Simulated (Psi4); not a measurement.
# C2H3Cl (SMILES C=CCl): a chain of runs, part 2 of 2

Psi4 1.11. Earlier steps stand in the parts before.

## 3. The harmonic vibrations at r2SCAN-3c/def2-mTZVPP (density fitting) (run 2)

File job.in:

```
memory 1.6 GB

molecule molecule1 {
  0 1
  C     -0.335023     0.314329    -0.509165
  C      0.372702     0.002756     0.564538
  Cl     0.771583    -1.645797     1.000725
  H     -0.716019    -0.435438    -1.192458
  H     -0.544002     1.358187    -0.717048
  H      0.767973     0.728059     1.267323
  symmetry c1
}

set t 298.15
set rotational_symmetry_number 1

e_tot, wfn = frequencies("r2scan-3c", return_wfn=True)
print_variables()
```

Command:

```bash
$ psi4 -n 1 job.in job.out
```

job.out, shortened:

```text
[...]
  Running in c1 symmetry.
[...]
  Nuclear repulsion =   88.390214514033602
[...]
  Multiplicity = 1
[...]
  Nalpha       = 16
  Nbeta        = 16
[...]
    Number of basis functions: 80
[...]
   @DF-RKS iter   1:  -537.81282362139098   -6.66388e-02   9.95035e-03 ADIIS/DIIS
[...]
   @DF-RKS iter  12:  -538.13916900901654   -4.54747e-13   1.17800e-09 DIIS
[...]
  @DF-RKS Final Energy:  -538.13916900901654
   => Energetics <=
    Nuclear Repulsion Energy =             88.3975323309348653
    One-Electron Energy =                -914.7881525054355052
    Two-Electron Energy =                 328.3422586633799938
    DFT Exchange-Correlation Energy =     -40.0930713631298730
    Empirical Dispersion Energy =           0.0022638652339508
    VV10 Nonlocal Energy =                  0.0000000000000000
    Total Energy =                       -538.1391690090165412
[...]
  -Total Gradient:
     Atom            X                  Y                   Z
    ------   -----------------  -----------------  -----------------
       1       -0.000057984822     0.000433545633    -0.000161434679
       2        0.000219113888     0.000628333607     0.000555461547
       3       -0.000024542280     0.000073416530    -0.000009871974
       4        0.000007596070    -0.000006869588    -0.000022845417
       5        0.000060267228    -0.000276785083     0.000159748615
       6       -0.000331029008    -0.000356412493    -0.000662907410
[...]
  ==> Harmonic Vibrational Analysis <==
[...]
  Freq [cm^-1]                 405.9725            640.3174            694.9407
[...]
  IR activ [km/mol]             0.3357             16.7125             49.2892
[...]
  Freq [cm^-1]                 908.9895            973.9488           1043.7211
[...]
  IR activ [km/mol]            39.7498             43.1555             24.2162
[...]
  Freq [cm^-1]                1310.0677           1403.4171           1654.8330
[...]
  IR activ [km/mol]            10.4794              8.7083             68.2150
[...]
  Freq [cm^-1]                3154.9499           3204.4122           3254.5693
[...]
  IR activ [km/mol]             0.2699              3.2042              0.3432
[...]
  Total E_0, Enthalpy at 0 [K]                                                         -538.09668231 [Eh]
[...]
  Total H, Enthalpy at  298.15 [K]                                                     -538.09220353 [Eh]
[...]
  Total G, Gibbs energy at  298.15 [K]                                                 -538.12213228 [Eh]
[...]
```

The script printed:

```text
Warning: used thermodynamics relations inappropriate for low-frequency modes: ['405.9725']
```

It took 3.1 min on 1 thread of Intel Xeon 6975P-C (Granite Rapids), shared host; peak memory 0.91 GiB.

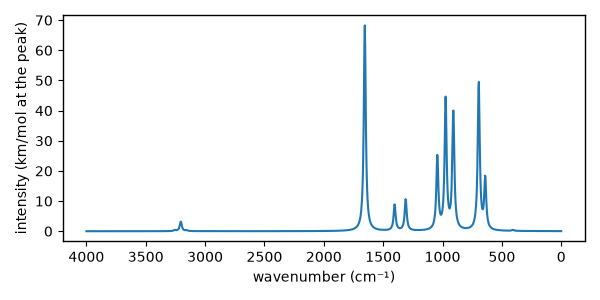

Harmonic infrared spectrum, unscaled, lines broadened by 10 cm⁻¹.

## 4. The energy at CCSD(T)/cc-pVDZ (run 3)

File c2h3cl.xyz:

```xyz
6
C2H3Cl
C     -0.335023     0.314329    -0.509165
C      0.372702     0.002756     0.564538
Cl     0.771583    -1.645797     1.000725
H     -0.716019    -0.435438    -1.192458
H     -0.544002     1.358187    -0.717048
H      0.767973     0.728059     1.267323
```

File job.py:

```python
import psi4

psi4.set_memory('1600 MB')
psi4.set_num_threads(1)
psi4.core.set_output_file('c2h3cl.out', False)

with open('c2h3cl.xyz') as f:
    atoms = ''.join(f.readlines()[2:])
m = psi4.geometry('0 1\n' + atoms + '')

psi4.set_options({
    'basis': 'cc-pVDZ',
    'scf_type': 'pk',
    'freeze_core': 'true',
})

result = psi4.energy('ccsd(t)', molecule=m)
print('E =', round(result, 9))
```

Command:

```bash
$ python job.py
```

c2h3cl.out, shortened:

```text
[...]
  Running in c1 symmetry.
[...]
  Nuclear repulsion =   88.390214514033602
[...]
  Multiplicity = 1
[...]
  Nalpha       = 16
  Nbeta        = 16
[...]
    Number of basis functions: 61
[...]
   @RHF iter   1:  -536.90866387045924   -4.95615e-01   4.57320e-03 ADIIS/DIIS
[...]
   @RHF iter  12:  -536.96237410161643   -1.13687e-12   2.81696e-09 DIIS
[...]
    Orbital Energies [Eh]
    ---------------------
    Doubly Occupied:
       1A   -104.832672     2A    -11.308390     3A    -11.256082
       4A    -10.559362     5A     -8.026951     6A     -8.023512
       7A     -8.023504     8A     -1.152233     9A     -1.016833
      10A     -0.791584    11A     -0.660065    12A     -0.613603
      13A     -0.525075    14A     -0.505950    15A     -0.451093
      16A     -0.372699
[...]
  @RHF Final Energy:  -536.96237410161643
   => Energetics <=
    Nuclear Repulsion Energy =             88.3902145140336017
    One-Electron Energy =                -914.4659646211390509
    Two-Electron Energy =                 289.1133760054890445
    Total Energy =                       -536.9623741016164331
[...]
 Multipole Moments:
 ------------------------------------------------------------------------------------
     Multipole            Electronic (a.u.)      Nuclear  (a.u.)        Total (a.u.)
 ------------------------------------------------------------------------------------
 L = 1.  Multiply by 2.5417464519 to convert [e a0] to [Debye]
 Dipole X            :          1.8053433           -1.9919082           -0.1865649
 Dipole Y            :         -4.0020497            4.6479440            0.6458943
 Dipole Z            :          2.3710756           -2.5894805           -0.2184050
 Magnitude           :                                                    0.7068852
[...]
      * MP2 total energy                      = -537.366778498674648
[...]
      * CCSD total energy                     = -537.401314809081555
[...]
      * CCSD(T) total energy                  = -537.415223454491752
```

The script printed:

```text
E = -537.415223454
```

Wall time 5.4 s (1 thread of Intel Xeon 6975P-C (Granite Rapids), shared host); peak memory 0.31 GiB.

## 5. Summary of results

This closing draws on all 2 parts.

```
                                                                               quantity             value
                                  run 1, r2SCAN-3c/def2-mTZVPP: total energy at the end     -538.13917 Eh
                                            run 1, r2SCAN-3c/def2-mTZVPP: dipole moment            1.54 D
                                              run 1, r2SCAN-3c/def2-mTZVPP: HOMO energy          -6.66 eV
                                              run 1, r2SCAN-3c/def2-mTZVPP: LUMO energy          -1.08 eV
                                            run 1, r2SCAN-3c/def2-mTZVPP: HOMO–LUMO gap           5.58 eV
                               run 2, r2SCAN-3c/def2-mTZVPP: lowest harmonic wavenumber          406 cm⁻¹
                              run 2, r2SCAN-3c/def2-mTZVPP: highest harmonic wavenumber         3255 cm⁻¹
                                        run 2, r2SCAN-3c/def2-mTZVPP: zero-point energy      111.6 kJ/mol
run 2, r2SCAN-3c/def2-mTZVPP: ideal-gas entropy at 298.15 K (symmetry number 1 as used)  63.0 cal/(mol K)
                                                   run 3, CCSD(T)/cc-pVDZ: total energy     -537.41522 Eh
                            run 3, CCSD(T)/cc-pVDZ: HOMO energy (Hartree–Fock orbitals)         -10.14 eV
                            run 3, CCSD(T)/cc-pVDZ: LUMO energy (Hartree–Fock orbitals)           4.05 eV
                          run 3, CCSD(T)/cc-pVDZ: HOMO–LUMO gap (Hartree–Fock orbitals)          14.19 eV
                    run 3, CCSD(T)/cc-pVDZ: correlation energy (7 core orbitals frozen)        -452.8 mEh
                                                 run 3, CCSD(T)/cc-pVDZ: (T) correction        -13.91 mEh
                                                  run 3, CCSD(T)/cc-pVDZ: T1 diagnostic             0.010
```

What this shows: The optimisation (run 1, r2SCAN-3c/def2-mTZVPP) took 7 steps and changed the energy by -1.170 eV. At r2SCAN-3c/def2-mTZVPP: Experiment gives 1.45 D for the dipole moment (NIST CCCBDB), so the computed value is 0.09 D (6 %) too high. All 12 modes (run 2, r2SCAN-3c/def2-mTZVPP) are real, so the shape is a minimum at this level. The triples (run 3, CCSD(T)/cc-pVDZ) make up 3.1 % of the correlation energy.
